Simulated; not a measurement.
# Valence band of square MgCl₂ monolayer at several photon energies

Square MgCl₂ monolayer, with a = 3.933 Å in the plane. A PBEsol calculation by the program (a plane-wave cutoff of 420 eV and 8 × 8 × 1 k-points). Each shell's density of states is weighted with its atomic cross section and its angular factor (linearly polarised light, analyser at 10°) and broadened (Gaussian of 0.6 eV, Lorentzian of 0.1 eV growing by 0.03 eV per eV of depth). Atoms further below the surface count less.

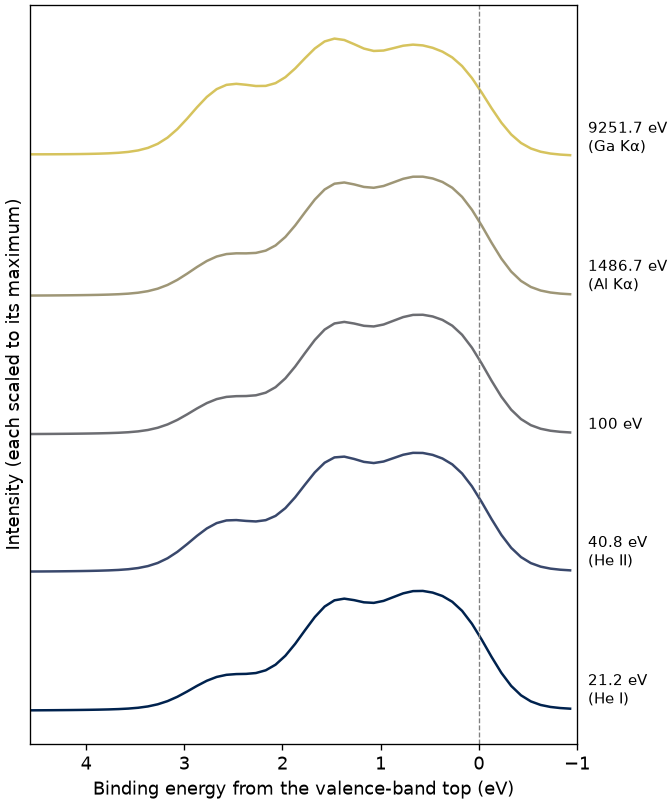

Shares of the plotted intensity:

| photon energy | Cl 3p (%) | Cl 3s (%) | Mg 3s (%) |
| --- | --- | --- | --- |
| 21.2 eV (He I) | 100 | 0 | 0 |
| 40.8 eV (He II) | 91 | 3 | 5 |
| 100 eV | 99 | 1 | 1 |
| 1486.7 eV (Al Kα) | 96 | 3 | 2 |
| 9251.7 eV (Ga Kα) | 76 | 17 | 7 |

The strongest peak in the plot lies at 0.6 eV for 21.2 eV photons and at 1.5 eV for 9251.7 eV photons. Cl 3s gives 0 % of the plotted intensity at 21.2 eV and 17 % at 9251.7 eV. Another strong line lies outside the plot: Cl 3s at 12.7 eV (with 40.8, 100, 1486.7 and 9251.7 eV photons).

The levels are Kohn–Sham ones, so measured peaks can lie elsewhere, and satellites and background are missing.

Run time: 4.8 s on 4 threads of Intel Xeon Platinum 8488C (Sapphire Rapids), shared host (SCF, states at listed k-points, fields at the nuclei and DOS, PBEsol, MgCl2, 3 atoms, k-mesh 8×8×1, cutoff 420 eV).
